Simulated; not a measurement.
# B₂H (doublet): the correlation ladder at distance B1–B2 = 1.686 Å, cc-pVTZ

How much of the correlation energy of B₂H (doublet) does each wave-function method recover here?

Program: an electronic-structure code, Gaussian basis. Level of theory: cc-pVTZ, core rule «outside noble gas», up to 2 orbitals frozen. These are calculated values, not measurements.

Plan: UHF; CCSD(T) on ROHF; CCSD(T) on UHF; BCCD(T) on ROHF; CCSDT(Q) on ROHF; CCSDT(Q) on UHF; CASSCF and MRCISD+Q, 3 electrons in 3 orbitals; CASSCF and NEVPT2, 3 electrons in 3 orbitals; CASSCF and MRCISD+Q, 7 electrons in 9 orbitals; CASSCF and NEVPT2, 7 electrons in 9 orbitals.

### 1 What is computed

The geometry derives from a PBE0/def2-TZVP stationary point (not a proven minimum). One bond is set to the value named and the two fragments are kept rigid.

3 atoms, charge 0, spin multiplicity 2.

Atoms are counted from 1 here; the program's logs count them from 0.

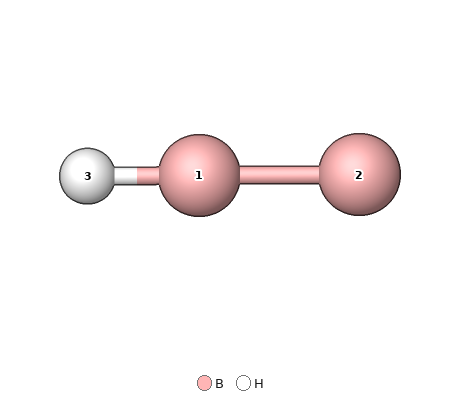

The structure; boron pink, hydrogen white; atoms are numbered from 1 in the order of the file.

In the tables R marks a restricted open-shell determinant and U an unrestricted one; 'valence' is the active space of 7 electrons in 9 orbitals; 'pair' is the active space of 3 electrons in 3 orbitals; energies count from the table's Hartree-Fock row.

### 2 UHF

in.yaml

```yaml
crystal:
  periodic: [false, false, false]
  atoms:
    - {symbol: B, position_ang: [0.000000, 0.000000, 0.169519]}
    - {symbol: B, position_ang: [0.000000, 0.000000, -1.516481]}
    - {symbol: H, position_ang: [0.000000, 0.000000, 1.346963]}
basis:
  gaussian: {orbitals: cc-pVTZ}
magnetization: {spin_polarized: true, initial_magnetization: 1}
hamiltonian: {xc: hf}
output: {orbitals: {seedname: orbitals}}
```

The run is started by

```console
$ dft run in.yaml --threads 1 --pin off --events-out ev --progress --plain --max-ram 2816MiB --backend cpu
```

Log:

```text
Functional definition: HF
  name "HF"
  cite "Fock, Z. Phys. 61, 126 (1930) doi:10.1007/BF01340294"
  parent pbe
  exchange = exact_x
  correlation = 0
566 factors; their error is unknown
mean field evaluation 1: about -1352.6365 eV, gradient 8.2e0 eV
mean field evaluation 2: about -1353.4058 eV, gradient 3.0e0 eV
mean field evaluation 4: about -1353.5867 eV, gradient 5.7e-1 eV
mean field evaluation 8: about -1353.6060 eV, gradient 1.9e-1 eV
mean field evaluation 16: about -1354.1947 eV, gradient 1.0e0 eV
mean field evaluation 32: about -1353.6017 eV, gradient 9.0e-2 eV
mean field evaluation 64: about -1354.0200 eV, gradient 6.2e-1 eV
mean field evaluation 96: about -1354.0441 eV, gradient 5.4e-1 eV
mean field evaluation 128: about -1353.3487 eV, gradient 9.6e-1 eV
mean field evaluation 160: about -1352.9558 eV, gradient 2.6e0 eV
mean field evaluation 192: about -1353.6284 eV, gradient 4.4e0 eV
mean field evaluation 224: about -1353.6060 eV, gradient 1.9e-1 eV
mean field -1354.21456972 eV, -49.7664675177 hartree, gradient 3.2e-5 eV, S^2 1.607100; 10 other end points of the search recorded, 0 dependent functions left out
reference -1354.21456972 eV, -49.7664675177 hartree; 6, 5 occupied and 68, 69 virtual orbitals, 566 factors
Total energy: -1354.21456972 eV, -49.7664675177 hartree
```

Wall time 2.1 s (1 thread of AMD EPYC 7R13, shared host).

From the report: ⟨S²⟩ of the determinant 1.607 (pure doublet: 0.75). The determinant of HF (⟨S²⟩ 1.61) is far from a pure spin state, so its energy mixes those of several spin states; that is harmless only where they are near-degenerate.

### 3 CCSD(T) on ROHF

Changes to in.yaml since step 2:

```diff
@@ -8,4 +8,3 @@
   gaussian: {orbitals: cc-pVTZ}
-magnetization: {spin_polarized: true, initial_magnetization: 1}
-hamiltonian: {xc: hf}
-output: {orbitals: {seedname: orbitals}}
+magnetization: {spin_polarized: false, initial_magnetization: 1}
+correlation: {method: ccsd_t, electrons: outside_noble_gas}
```

Launched as before.

Log (excerpt; [...] marks lines left out):

```text
Functional definition: HF
  name "HF"
  cite "Fock, Z. Phys. 61, 126 (1930) doi:10.1007/BF01340294"
  parent pbe
[...]
433 factors; integrals over basis functions are off by at most 1.4e-3 eV
[...]
mean field -1353.52187707 eV, -49.7410115323 hartree, gradient 2.8e-6 eV, S^2 0.750000; 8 other end points of the search recorded, 0 dependent functions left out
[...]
determinant -1353.52187707 eV, -49.7410115323 hartree, with singles and doubles -1358.37427844 eV, -49.9193339934 hartree
determinant -1353.06093106 eV, -49.7240720787 hartree, with singles and doubles -1358.02480642 eV, -49.9064911338 hartree
determinant -1350.60253814 eV, -49.6337278054 hartree, with singles and doubles -1356.40417841 eV, -49.8469341529 hartree
determinant -1353.52187707 eV, -49.7410115323 hartree, with singles and doubles -1358.25991811 eV, -49.9151313291 hartree
determinant -1353.06093106 eV, -49.7240720787 hartree, with singles and doubles -1357.92219771 eV, -49.9027203329 hartree
unrestricted determinant -1354.21457463 eV, -49.7664676982 hartree, S^2 1.6071
2 core orbitals not correlated: weight in the atoms' cores, before any rotation towards them, 1.000 or more for the frozen orbitals, at most 0.000 for the correlated occupied ones
reference -1353.52187707 eV, -49.7410115323 hartree; 4, 3 occupied and 68, 69 virtual orbitals, 433 factors
second order -3.72888683 eV of doubles, -0.04755255 eV of singles
cycle   1  -4.73804200 eV  change   -9.5e-7 eV  update   1.9e-6
perturbative correction -0.17417928 eV, -0.0064009704 hartree
Total energy: -1358.43409835 eV, -49.9215323345 hartree
```

It took 9.5 s on 1 thread of AMD EPYC 7R13, shared host; peak memory 0.33 GiB.

From the report: correlation -4.9122 eV; T1 0.020; largest double amplitude 0.09.

### 4 CCSD(T) on UHF

Changes to in.yaml since step 3:

```diff
@@ -8,3 +8,3 @@
   gaussian: {orbitals: cc-pVTZ}
-magnetization: {spin_polarized: false, initial_magnetization: 1}
+magnetization: {spin_polarized: true, initial_magnetization: 1}
 correlation: {method: ccsd_t, electrons: outside_noble_gas}
```

Launched as before.

Log (excerpt; [...] marks lines left out):

```text
Functional definition: HF
  name "HF"
  cite "Fock, Z. Phys. 61, 126 (1930) doi:10.1007/BF01340294"
  parent pbe
[...]
433 factors; integrals over basis functions are off by at most 1.4e-3 eV
[...]
mean field -1354.21457463 eV, -49.7664676982 hartree, gradient 4.3e-6 eV, S^2 1.607101; 25 other end points of the search recorded, 0 dependent functions left out
determinant -1354.21457463 eV, -49.7664676982 hartree, with singles and doubles -1358.53565524 eV, -49.9252644816 hartree
determinant -1354.18431928 eV, -49.7653558344 hartree, with singles and doubles -1358.50796542 eV, -49.9242468996 hartree
determinant -1354.04614679 eV, -49.7602780893 hartree, with singles and doubles -1358.55044224 eV, -49.9258078938 hartree
determinant -1353.96071792 eV, -49.7571386359 hartree, with singles and doubles -1358.46721379 eV, -49.9227493048 hartree
[...]
determinant -1354.18431928 eV, -49.7653558344 hartree, with singles and doubles -1358.47284444 eV, -49.9229562271 hartree
determinant -1354.04614679 eV, -49.7602780893 hartree, with singles and doubles -1358.48357141 eV, -49.9233504362 hartree
determinant -1353.96071792 eV, -49.7571386359 hartree, with singles and doubles -1358.41904737 eV, -49.9209792212 hartree
2 core orbitals not correlated: weight in the atoms' cores, before any rotation towards them, 1.000 or more for the frozen orbitals, at most 0.000 for the correlated occupied ones
reference -1354.04614680 eV, -49.7602780893 hartree; 4, 3 occupied and 68, 69 virtual orbitals, 433 factors
second order -3.53775745 eV of doubles, -0.00000000 eV of singles
cycle   1  -4.43742436 eV  change    2.6e-7 eV  update   1.2e-5
cycle   2  -4.43742400 eV  change    3.6e-7 eV  update   5.6e-6
perturbative correction -0.29491822 eV, -0.0108380446 hartree
WARN: the results are in doubt because among natural orbitals full CI differs from the method by +0.758 eV
Total energy: -1358.77848901 eV, -49.9341884580 hartree
In doubt: among natural orbitals full CI differs from the method by +0.758 eV
```

Run time: 29 s. Hardware: 1 thread of AMD EPYC 7R13, shared host; peak memory 0.33 GiB.

From the report: ⟨S²⟩ of the determinant 1.736 (pure doublet: 0.75); correlation -4.7323 eV; T1 0.029; largest double amplitude 0.18. The determinant of CCSD(T) (⟨S²⟩ 1.74) is far from a pure spin state, so its energy mixes those of several spin states; high orders of coupled cluster remove much of that, low ones don't. Mind the lines of doubt at the end of the log.

### 5 BCCD(T) on ROHF

Changes to in.yaml since step 4:

```diff
@@ -8,3 +8,3 @@
   gaussian: {orbitals: cc-pVTZ}
-magnetization: {spin_polarized: true, initial_magnetization: 1}
-correlation: {method: ccsd_t, electrons: outside_noble_gas}
+magnetization: {spin_polarized: false, initial_magnetization: 1}
+correlation: {method: bccd_t, electrons: outside_noble_gas}
```

Launched as before.

Log (excerpt; [...] marks lines left out):

```text
Functional definition: HF
  name "HF"
  cite "Fock, Z. Phys. 61, 126 (1930) doi:10.1007/BF01340294"
  parent pbe
[...]
433 factors; integrals over basis functions are off by at most 1.4e-3 eV
[...]
mean field -1353.52187707 eV, -49.7410115323 hartree, gradient 2.8e-6 eV, S^2 0.750000; 8 other end points of the search recorded, 0 dependent functions left out
[...]
determinant -1353.52187707 eV, -49.7410115323 hartree, with singles and doubles -1358.37427844 eV, -49.9193339934 hartree
determinant -1353.06093106 eV, -49.7240720787 hartree, with singles and doubles -1358.02480642 eV, -49.9064911338 hartree
determinant -1350.60253814 eV, -49.6337278054 hartree, with singles and doubles -1356.40417841 eV, -49.8469341529 hartree
determinant -1353.52187707 eV, -49.7410115323 hartree, with singles and doubles -1358.25991811 eV, -49.9151313291 hartree
determinant -1353.06093106 eV, -49.7240720787 hartree, with singles and doubles -1357.92219771 eV, -49.9027203329 hartree
unrestricted determinant -1354.21457463 eV, -49.7664676982 hartree, S^2 1.6071
2 core orbitals not correlated: weight in the atoms' cores, before any rotation towards them, 1.000 or more for the frozen orbitals, at most 0.000 for the correlated occupied ones
reference -1353.52187707 eV, -49.7410115323 hartree; 4, 3 occupied and 68, 69 virtual orbitals, 433 factors
second order -3.72888683 eV of doubles, -0.04755255 eV of singles
cycle   1  -4.73856362 eV  change   -5.2e-4 eV  update   3.2e-3
[...]
cycle  10  -4.73663874 eV  change   -2.3e-6 eV  update   2.3e-6
perturbative correction -0.17679889 eV, -0.0064972395 hartree
Total energy: -1358.43531470 eV, -49.9215770348 hartree
```

Wall time 13 s (1 thread of AMD EPYC 7R13, shared host); peak memory 0.35 GiB.

From the report: correlation -4.9134 eV; largest double amplitude 0.09.

### 6 CCSDT(Q) on ROHF

Changes to in.yaml since step 5:

```diff
@@ -9,2 +9,2 @@
 magnetization: {spin_polarized: false, initial_magnetization: 1}
-correlation: {method: bccd_t, electrons: outside_noble_gas}
+correlation: {method: ccsdt_q, electrons: outside_noble_gas}
```

The run is started by

```console
$ dft run in.yaml --threads 2 --pin off --events-out ev --progress --plain --max-ram 16896MiB --backend cuda --devices 0, --max-vram 18GiB
```

Log (excerpt; [...] marks lines left out):

```text
Functional definition: HF
  name "HF"
  cite "Fock, Z. Phys. 61, 126 (1930) doi:10.1007/BF01340294"
  parent pbe
[...]
863 factors; integrals over basis functions are off by at most 1.7e-7 eV
[...]
mean field -1353.52188143 eV, -49.7410116923 hartree, gradient 2.0e-6 eV, S^2 0.750000; 7 other end points of the search recorded, 0 dependent functions left out
[...]
determinant -1353.52188143 eV, -49.7410116923 hartree, with singles and doubles -1358.37429813 eV, -49.9193347173 hartree
determinant -1353.06093305 eV, -49.7240721518 hartree, with singles and doubles -1358.02482446 eV, -49.9064917965 hartree
determinant -1350.60254316 eV, -49.6337279898 hartree, with singles and doubles -1356.40419881 eV, -49.8469349027 hartree
determinant -1353.52188143 eV, -49.7410116923 hartree, with singles and doubles -1358.25991764 eV, -49.9151313115 hartree
determinant -1353.06093305 eV, -49.7240721518 hartree, with singles and doubles -1357.92219491 eV, -49.9027202302 hartree
unrestricted determinant -1354.21458068 eV, -49.7664679205 hartree, S^2 1.6071
2 core orbitals not correlated: weight in the atoms' cores, before any rotation towards them, 1.000 or more for the frozen orbitals, at most 0.000 for the correlated occupied ones
reference -1353.52188143 eV, -49.7410116923 hartree; 4, 3 occupied and 68, 69 virtual orbitals, 863 factors
second order -3.72890698 eV of doubles, -0.04755255 eV of singles
cycle   1  -4.39161227 eV  change   -6.1e-1 eV  update   7.9e-2
[...]
cycle  21  -4.95817368 eV  change   -9.5e-8 eV  update   7.7e-7
perturbative correction -0.01034769 eV, -0.0003802707 hartree
Total energy: -1358.49040280 eV, -49.9236014850 hartree
```

Run time: 6.5 s. Hardware: 1 × H100 (card shared with other runs) with 2 threads of AMD EPYC 7R13, shared host; peak host memory 0.87 GiB.

From the report: correlation -4.9685 eV; T1 0.022; largest double amplitude 0.15.

[end of part 1 of 2]
